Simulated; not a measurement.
# Angle-resolved view of monolayer T-MgBr2, part 2 of 3

How far below the vacuum do the levels of monolayer T-MgBr2 lie, and where along the normal do they sit?

DFT, PBEsol, plane-wave PAW, default files, scalar-relativistic (the session's first sound run).

So far, ionisation potential, upper face (eV): step 2 (relaxation) 7.34.

## (3) Layer-resolved bands, DOS and potential

The main run: bands along the zone's path, the projected DOS and the planar potential.

The input, input.yaml:

```yaml
crystal:
  lattice:
    - [3.8099999998, 0.0, 0.0]
    - [-1.9049999999, 3.2995567882, 0.0]
    - [0.0, 0.0, 18.13]
  atoms:
    - { symbol: Br, position: [0.3333333333, 0.6666666667, 0.5826953812] }
    - { symbol: Mg, position: [0.0, 0.0, 0.5] }
    - { symbol: Br, position: [0.6666666667, 0.3333333333, 0.4173046188] }
kpoints:
  mp_grid: { grid: [12, 12, 1] }
scf:
  occupations: { method: fermi_dirac, width: 0.02 }
  n_extra_bands: 8
hamiltonian:
  xc: pbesol
  pseudopotentials: { kind: paw }
output:
  forces: true
  write_potential: true
  volumetric_format: []
  efg: { contact_densities: true }
  dos:
    projected: true
    de: 0.05
    e_range: [-30, 12]
    method: { smearing: { sigma: 0.12, scheme: gaussian } }
  eigenstates:
    kpoints:
      - [0.33333333, 0.33333333, 0.0]
      - [0.31666667, 0.31666667, 0.0]
      - [0.3, 0.3, 0.0]
      - [0.28333333, 0.28333333, 0.0]
      - [0.26666667, 0.26666667, 0.0]
      - [0.25, 0.25, 0.0]
      # [... 40 more points ...]
      - [0.36666667, 0.26666667, 0.0]
      - [0.35, 0.3, 0.0]
    e_range: [-8.0, 6.0]
    unfold:
      supercell_matrix: [[1, 0, 0], [0, 1, 0], [0, 0, 1]]
      layers:
        axis: 3
        edges: [0.196676, 0.437978, 0.466906, 0.533094, 0.562022, 0.803324]
```

The run is started by

```console
$ dft run input.yaml --threads 4 --pin off --max-ram 10240MiB --backend cpu --events-out ev --progress --plain --runs-dir out
```

Numbers of over 12 decimals in the logs are rounded to 6 here.

What it wrote:

```text
[...]
Crystal: 3 atoms, lattice volume = 227.918 Å³
Basis set: ecut = 420 eV, 4429 PW (Γ), exchange–correlation on 54×54×250 points (8 copies of the dense FFT grid, shifted against one another)
Bands: 20, of which v1, the nominal top of the filled ones, is band 12 counted from 1 (11 counted from 0)
Symmetry: 12 space group operations
[...]
k-points: 19 of 144
[...]
SCF iter   1: F=—  HF=-7389.508110 eV  |F-HF|=—  |Δ(HF+E_count)|=         —  Δρ=1.22e-3  dr2=3.55e-3  ethr=1.77e-3  ⟨swp⟩=10.5  Hψ=2793  notcnv=0  defer=2
[...]
SCF iter   7: F=-7389.507931 eV  HF=-7389.507931 eV  |F-HF|=2.83e-9  |Δ(HF+E_count)|=   7.46e-9  Δρ=1.30e-6  dr2=6.39e-9  ethr=4.17e-10  ⟨swp⟩=17.8  Hψ=3171  notcnv=0
SCF 1 converged in 7 iterations: F = -7389.507931 eV  dr2 = 6.39e-9
[...]
NSCF: frozen V_eff on 48 k-points
WARN: The output density's exchange-correlation potential varies sharply where the density is thin. Do not read a vacuum level from v_tot or v_xc, or from such a field of the output density. On a cell that repeats whose density bears no net charge and no dipole along the vacuum's axis use v_es (v_loc + v_h of the components); under efield.dipole_correction with no amplitude use v_es + v_field, which holds any externa [...]
SCF converged after 7 iterations
Free energy (F): -7389.507931 eV
[...]
Internal energy: -7389.507931 eV  (E = F + TS)
E sigma→0 (E₀):  -7389.507931 eV
Fermi energy:    -1.470960 eV
[...]
--- Forces (eV/Å), atoms counted from 1 ---
  atom   1  Br    -0.00000000     0.00000000     0.04236969
  atom   2  Mg    -0.00000000     0.00000000     0.00000000
  atom   3  Br    -0.00000000    -0.00000000    -0.04236969
  max |Σ_I F_I| component: 1.85e-17 eV/Å
--- PAW observables at the nuclei: V_zz in 10²¹ V/m², potentials from the cell's mean, atoms counted from 1 ---
  atom   1  Br V_zz =    -3.434977   η = 0.0000   by run symmetry: allowed
            electrostatic potential = -4898.487340 V   contact ρ = 292711.319607 e/Å³
  atom   2  Mg V_zz =    +0.100903   η = 0.0000   by run symmetry: allowed
            electrostatic potential = -1091.264859 V   contact ρ = 7762.061006 e/Å³
  atom   3  Br V_zz =    -3.434977   η = 0.0000   by run symmetry: allowed
            electrostatic potential = -4898.487340 V   contact ρ = 292711.319607 e/Å³
--- Band table (eV; the first three rows and the last of 19) ---
  k-point 0: bands = [... 8 lower, -4.2456, -4.2456, -3.9088, -3.9088, 0.9388, 2.0468, 3.2424, 3.2577, ... 4 higher]
  k-point 1: bands = [... 8 lower, -4.3173, -4.2910, -4.1358, -3.9307, 1.2248, 2.3428, 3.3202, 3.3259, ... 4 higher]
  k-point 2: bands = [... 8 lower, -4.6614, -4.4906, -4.2832, -4.0041, 1.8341, 2.8688, 3.4617, 3.5693, ... 4 higher]
  k-point 18: bands = [... 8 lower, -6.3521, -5.7107, -4.5791, -4.5791, 2.5306, 4.2025, 4.2025, 5.6332, ... 4 higher]
```

Run time: 4.2 s. Hardware: 4 threads of Arm Neoverse V1, shared host; peak memory 0.52 GiB; 15 s of CPU time.

Reading the cycles: dr2 is the Hartree energy of the density residual (eV), the measure of convergence; HF is the Harris–Foulkes estimate of the energy, which meets the free energy F at convergence.

This step gave:

```
free energy                                    : -7389.5079 eV
Fermi energy                                   : -1.471 eV
zero of energy                                 : valence-band maximum
share of occupied states in no projected shell : 0.0116 of the occupied states in the window
ionisation potential, upper face               : 7.345 eV
ionisation potential, lower face               : 7.345 eV
```

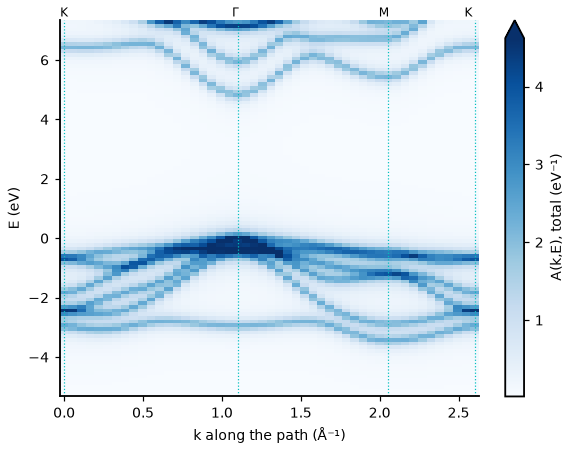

A(k,E), total over k along the path and E. Zero: valence-band maximum.

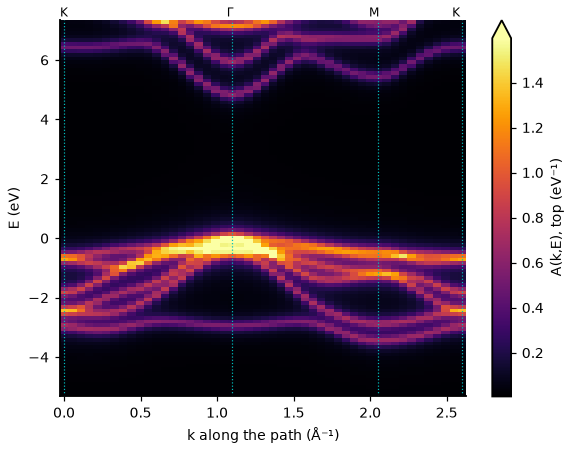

A(k,E), top over k along the path and E. Zero: valence-band maximum.

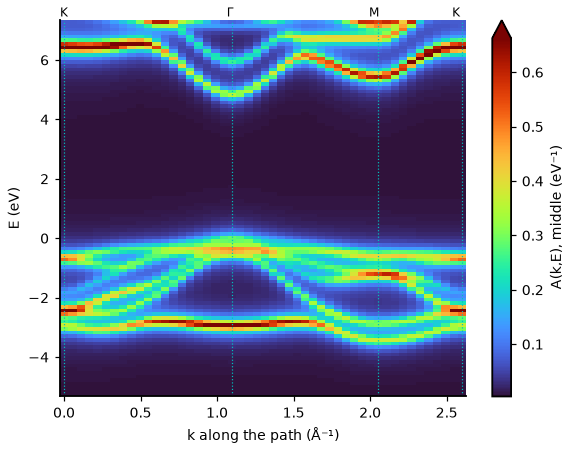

A(k,E), middle over k along the path and E. Zero: valence-band maximum.

Peaks of A(k,E) at the labelled points: for each region the eleven nearest the zero at most, each over 6 % of that point's highest, and the highest may be left out; weight and spread sum the levels within three half widths or 0.3 eV, so near peaks share levels. Peaks of the spectral function, the first 40 of 54 rows:

| point | weight on | E (eV) | A (1/eV) | weight near the peak | rms spread of levels (eV) |
| --- | --- | --- | --- | --- | --- |
| K | total | -2.96 | 2.496 | 1 | 0 |
| K | total | -2.44 | 4.544 | 2 | 0 |
| K | total | -1.8 | 2.452 | 1 | 0 |
| K | total | -0.66 | 4.309 | 2 | 0 |
| K | total | 6.44 | 2.16 | 1 | 0 |
| K | top | -2.96 | 0.741 | 0.295 | 0 |
| K | top | -2.44 | 1.368 | 0.599 | 0 |
| K | top | -1.8 | 0.896 | 0.375 | 0 |
| K | top | -0.66 | 1.385 | 0.642 | 0 |
| K | top | 6.44 | 0.494 | 0.228 | 0 |
| K | middle | -2.96 | 0.386 | 0.154 | 0 |
| K | middle | -2.44 | 0.776 | 0.35 | 0 |
| K | middle | -1.82 | 0.139 | 0.04 | 0 |
| K | middle | -0.66 | 0.564 | 0.262 | 0 |
| K | middle | 6.44 | 0.836 | 0.388 | 0 |
| Γ | total | -2.94 | 2.158 | 1 | 0 |
| Γ | total | -0.34 | 5.77 | 5 | 0.208 |
| Γ | total | 0 | 5.124 | 4 | 0.168 |
| Γ | total | 4.86 | 2.183 | 1 | 0 |
| Γ | total | 5.96 | 2.241 | 1 | 0 |
| Γ | total | 7.16 | 4.321 | 2 | 0.008 |
| Γ | top | -2.94 | 0.547 | 0.252 | 0 |
| Γ | top | -0.34 | 1.995 | 1.745 | 0.206 |
| Γ | top | 0 | 1.875 | 1.444 | 0.168 |
| Γ | top | 4.86 | 0.629 | 0.288 | 0 |
| Γ | top | 5.96 | 0.693 | 0.311 | 0 |
| Γ | top | 7.16 | 1.183 | 0.549 | 0.007 |
| Γ | middle | -2.94 | 0.671 | 0.315 | 0 |
| Γ | middle | -0.36 | 0.488 | 0.393 | 0.203 |
| Γ | middle | -0.02 | 0.302 | 0.263 | 0.164 |
| Γ | middle | 4.86 | 0.365 | 0.17 | 0 |
| Γ | middle | 5.96 | 0.264 | 0.12 | 0 |
| Γ | middle | 7.16 | 0.129 | 0.058 | 0.007 |
| M | total | -3.44 | 2.288 | 1 | 0 |
| M | total | -2.86 | 2.308 | 1 | 0 |
| M | total | -1.18 | 4.012 | 2 | 0.054 |
| M | total | -0.58 | 3.372 | 2 | 0.091 |
| M | total | 5.44 | 2.168 | 1 | 0 |
| M | total | 6.74 | 2.317 | 1 | 0 |
| M | total | 7.24 | 2.308 | 1 | 0 |

The DOS has structure finer than the step of the table below, so its rows give means over 2 eV, whole bins alone (the curve runs from -15.5 to 8.81 eV). Peaks (eV: height): total -13.0: 9.40, -1.3: 4.94, -0.4: 8.90, 7.4: 5.55; Br 4p -2.8: 3.85, -1.3: 4.80, -0.4: 8.82; Br 4s -13.0: 9.26; Mg 3s -13.5: 0.349, -3.1: 0.610, 5.7: 0.776, 6.2: 1.39; Mg 3p* 6.9: 2.55, 7.4: 5.31, 8.2: 3.71.

* holds the states left over by the projection beside any projected weight of its own. DOS against E, zero at the valence-band maximum; means over each step; values in states/eV/cell:

| E (eV) | total | Br 4p | Br 4s | Mg 3s | Mg 3p* |
| --- | --- | --- | --- | --- | --- |
| -14 | 1.22 | 0.00779 | 1.11 | 0.0962 | 3.3e-5 |
| -12 | 0.785 | 0.00236 | 0.775 | 0.00634 | 1.3e-5 |
| -10 | 0 | 0 | 0 | 0 | 0 |
| -8 | 0 | 0 | 0 | 0 | 0 |
| -6 | 0 | 0 | 0 | 0 | 0 |
| -4 | 0.544 | 0.419 | 0.0128 | 0.107 | 0.00383 |
| -2 | 2.85 | 2.67 | 0.0343 | 0.0853 | 0.0623 |
| 0 | 2.61 | 2.58 | 0.00227 | 0.00344 | 0.0272 |
| 2 | 0 | 0 | 0 | 0 | 0 |
| 4 | 0.0106 | 0.00168 | 0.00192 | 0.00593 | 0.00104 |
| 6 | 1.48 | 0.203 | 0.0520 | 0.548 | 0.674 |

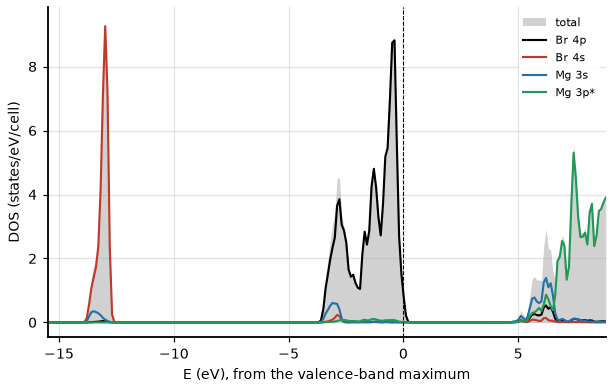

DOS, plotted against E.

This run's widths, added to any smearing of the DOS itself: Gaussian 0.3 eV, Lorentzian 0.2 eV plus 0.05 an eV of depth. Intensity against binding energy, zero at the valence-band maximum; values in % of the maximum within 13 eV:

| binding energy (eV) | 21.2 eV | 150 eV | 1486.7 eV | 9251.7 eV |
| --- | --- | --- | --- | --- |
| -1 | 2.10 | 2.20 | 2.17 | 1.35 |
| 0 | 30.2 | 30.3 | 30.2 | 17.7 |
| 1 | 64.4 | 64.8 | 64.6 | 37.8 |
| 2 | 29.4 | 30.1 | 29.8 | 17.7 |
| 3 | 38.1 | 44.1 | 41.3 | 26.8 |
| 4 | 3.38 | 3.99 | 3.73 | 2.50 |
| 5 | 0.992 | 1.32 | 1.23 | 0.984 |
| 6 | 0.511 | 0.867 | 0.786 | 0.776 |
| 7 | 0.318 | 0.770 | 0.675 | 0.812 |
| 8 | 0.219 | 0.848 | 0.721 | 1.01 |
| 9 | 0.161 | 1.12 | 0.933 | 1.46 |
| 10 | 0.123 | 1.80 | 1.47 | 2.45 |
| 11 | 0.0974 | 3.75 | 3.03 | 5.25 |
| 12 | - | 13.1 | 10.6 | 18.6 |
| 13 | - | 70.7 | 57.0 | 101 |
| 14 | - | 18.7 | 14.9 | 26.1 |
| 15 | - | 4.45 | 3.57 | 6.24 |

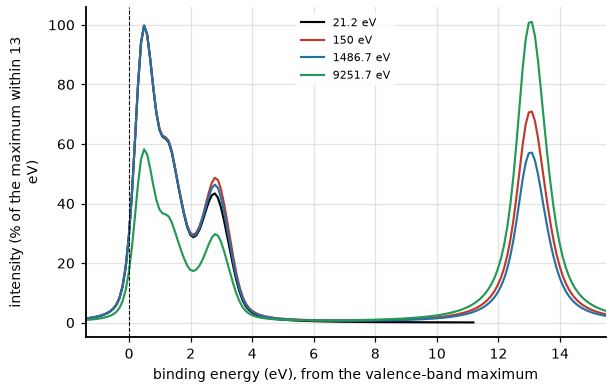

Intensity, plotted against binding energy.

Maxima picked by a test of local sharpness, so broad peaks and shoulders can be missing; peaks within 0.45 eV of a curve's cut are left out. Valence peaks, by row:

| photon energy (eV) | binding energy (eV) | height (% of the maximum within 13 eV) | main shell | its share (%) |
| --- | --- | --- | --- | --- |
| 21.2 | 2.762 | 43.5 | Br 4p | 99.6 |
| 21.2 | 0.5121 | 100 | Br 4p | 99.98 |
| 150 | 13.06 | 71.32 | Br 4s | 98.29 |
| 150 | 2.812 | 48.8 | Br 4p | 87.77 |
| 150 | 0.5121 | 100 | Br 4p | 99.35 |
| 1487 | 13.06 | 57.46 | Br 4s | 98.94 |
| 1487 | 2.812 | 46.4 | Br 4p | 92.67 |
| 1487 | 0.5121 | 100 | Br 4p | 99.73 |
| 9252 | 13.06 | 101.6 | Br 4s | 99.65 |
| 9252 | 2.812 | 29.83 | Br 4p | 83.75 |
| 9252 | 0.5121 | 58.37 | Br 4p | 99.28 |

From the valence-band maximum. Table of planar mean, electrostatic potential by z:

| z (Å) | planar mean, electrostatic potential (eV) |
| --- | --- |
| 0 | 7.34 |
| 1 | 7.34 |
| 2 | 7.34 |
| 3 | 7.34 |
| 4 | 7.34 |
| 5 | 7.33 |
| 6 | 7.04 |
| 7 | -0.298 |
| 8 | -4.74 |
| 9 | -5.28 |
| 10 | -3.06 |
| 11 | -2.74 |
| 12 | 6.89 |
| 13 | 7.33 |
| 14 | 7.34 |
| 15 | 7.34 |
| 16 | 7.34 |
| 17 | 7.34 |

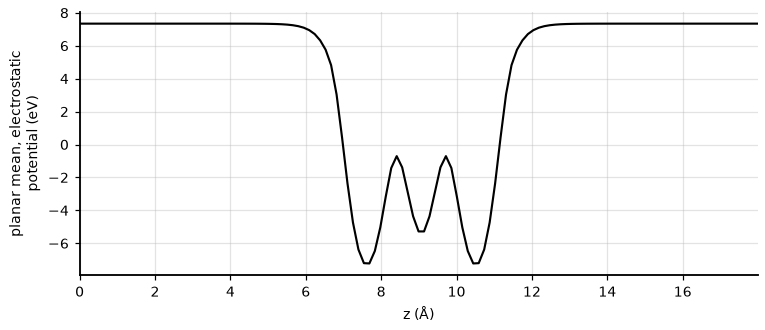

Planar mean, electrostatic potential, plotted against z.

The intensity has structure finer than the step of the table below, so its rows give means over 2 eV, whole bins alone (the curve runs from -15.5 to 1.41 eV). Peaks (eV: height): Br K-beta valence -1.0: 100.0; Br K-beta valence, E along x -1.1: 98.3; Br K-beta valence, E along y -1.1: 98.3; Br K-beta valence, E along z -0.8: 104; Br L3-N1 -13.1: 99.9.

Shapes are the site's partial DOS without matrix elements, which overweights lines from ligand s bands. Table of intensity by emission energy less the core level's binding energy, zero at the valence-band maximum; means over each step; values in % of the unpolarised maximum:

| emission energy less the core level's binding energy (eV) | Br K-beta valence | Br K-beta valence, E along x | Br K-beta valence, E along y | Br K-beta valence, E along z | Br L3-N1 | Mg L2,3 |
| --- | --- | --- | --- | --- | --- | --- |
| -14 | 1.62 | 1.58 | 1.58 | 1.71 | 58.1 | 16.9 |
| -12 | 2.23 | 2.20 | 2.20 | 2.28 | 51.9 | 6.06 |
| -10 | 3.27 | 3.29 | 3.29 | 3.22 | 9.11 | 0.586 |
| -8 | 5.63 | 5.71 | 5.71 | 5.46 | 3.32 | 0.298 |
| -6 | 12.2 | 12.5 | 12.5 | 11.7 | 1.83 | 0.420 |
| -4 | 37.8 | 39.0 | 39.0 | 35.5 | 2.32 | 25.3 |
| -2 | 84.2 | 85.1 | 85.1 | 82.5 | 2.38 | 22.1 |
| 0 | 74.9 | 72.3 | 72.3 | 80.1 | 0.826 | 1.26 |

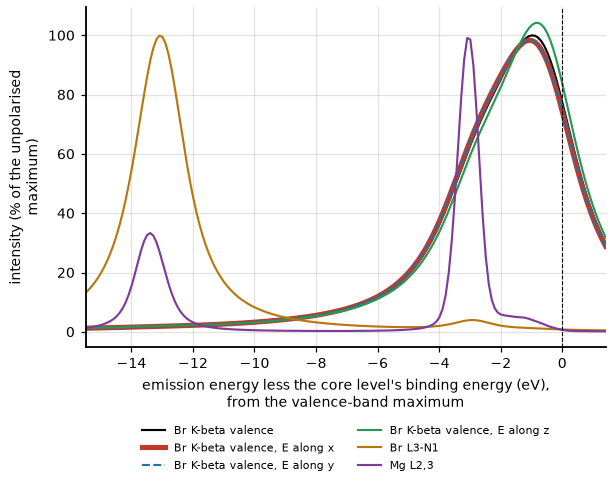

Intensity, plotted against emission energy less the core level's binding energy.

Sums over each group's atoms; left-over states aren't shared out by site. Site centres, by row:

| group | element | shell | occupied states | centre of occupied part (eV) | centre up to the window's top (eV) |
| --- | --- | --- | --- | --- | --- |
| layer 1 | Br | 4s | 1.934 | -12.82 | -12.26 |
| layer 1 | Br | 4p | 5.671 | -1.41 | -1.071 |
| layer 2 | Mg | 3s | 0.5975 | -6.527 | 1.948 |
| layer 3 | Br | 4s | 1.934 | -12.82 | -12.26 |
| layer 3 | Br | 4p | 5.671 | -1.41 | -1.071 |

Shapes are the site's partial DOS without matrix elements, which overweights lines from ligand s bands. Emission peaks, by row:

| line | energy (eV) | height (%) |
| --- | --- | --- |
| Br K-beta valence | -0.9621 | 100 |
| Br K-beta valence, E along x | -1.062 | 98.34 |
| Br K-beta valence, E along y | -1.062 | 98.34 |
| Br K-beta valence, E along z | -0.8121 | 104.3 |
| Br L3-N1 | -13.06 | 100 |
| Mg L2,3 | -13.41 | 33.33 |
| Mg L2,3 | -3.062 | 100 |

Recipe: projected DOS times atomic cross section and asymmetry factor (unpolarised light, 54.7° from the beam), occupied states only, Fermi edge at 77 K, a Lorentzian width of 0.2 eV growing by 0.05 eV per eV of binding energy, and a resolution of 0.3 eV. Each atom is damped by exp[−depth/(λ cos θ)], θ = 45° from the normal, λ from the universal curve. Curves are cut 10 eV under the photon energy, above any shell that the free atom's threshold puts out of reach, or at the lower edge of the window: 11.2 eV at 21.2 eV, 15.5 eV at 150 eV, 15.5 eV at 1486.7 eV and 15.5 eV at 9251.7 eV. A star in tables and legends marks shells that hold the states left over by the projection (1.2 % of the filled ones), a stand-in for orbitals that the files don't project on. Matrix elements of the solid and inelastic losses aren't modelled, nor non-dipole terms, which matter above 3 keV.

How the area divides among the shells (%):

| shell | 21.2 eV | 150 eV | 1486.7 eV | 9251.7 eV |
| --- | --- | --- | --- | --- |
| Br 4s | 0.0 | 36.8 | 32.5 | 59.6 |
| Br 4p | 99.8 | 61.0 | 66.7 | 39.9 |
| Mg 3s | 0.1 | 1.9 | 0.7 | 0.4 |

(Part 2 of 3 ends here.)

[Logs are printed without paths, hosts, clocks, repeated set-up lines and the standing remarks that a program may print on its own settings, such as how far it seeks lower states.]

[Hosts, paths, dates, database ids (printed as entryN), source tags and the programs' standing remarks are cut or masked in the printed files.]

[Maps of the electrostatic potential energy from the program leave out the sawtooth potential of an applied field or a dipole correction, so their vacuum need not be flat; work functions include it.]
